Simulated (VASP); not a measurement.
# TiPt₃: crystal structure

TiPt₃, cubic, space group Pm3̄m (No. 221); a = 4.060 Å. The picture shows the structure after relaxing cell and atoms with vdW-DF2 in VASP.

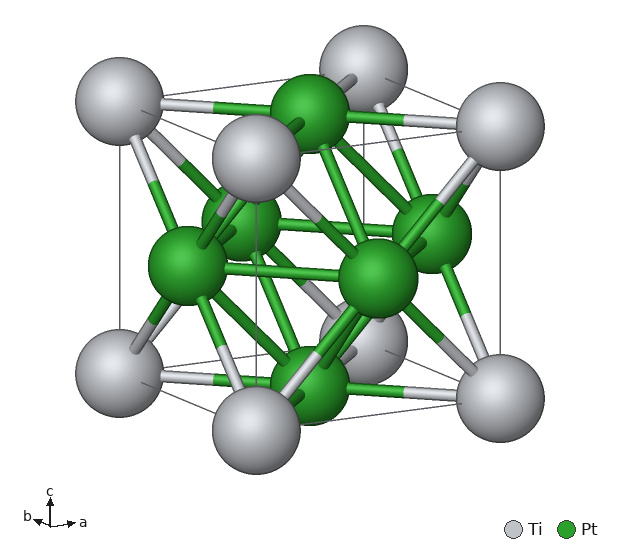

Thin lines mark the conventional cell.

Around each Ti lie twelve Pt, at the corners of a regular cuboctahedron, 2.87 Å away. Each Pt has eight Pt and four Ti neighbours, 2.87 Å away, at the corners of a regular cuboctahedron.

The conventional cell holds 1 formula unit in 66.9 Å³, which makes a density of 15.71 g/cm³.

Measured cost: 2.6 min on 2 MPI ranks of Intel Xeon Platinum 8488C (Sapphire Rapids), shared host (VASP, cell relaxation, vdW-DF2, TiPt3, 4 atoms, k-mesh 6×6×6, cutoff 400 eV).
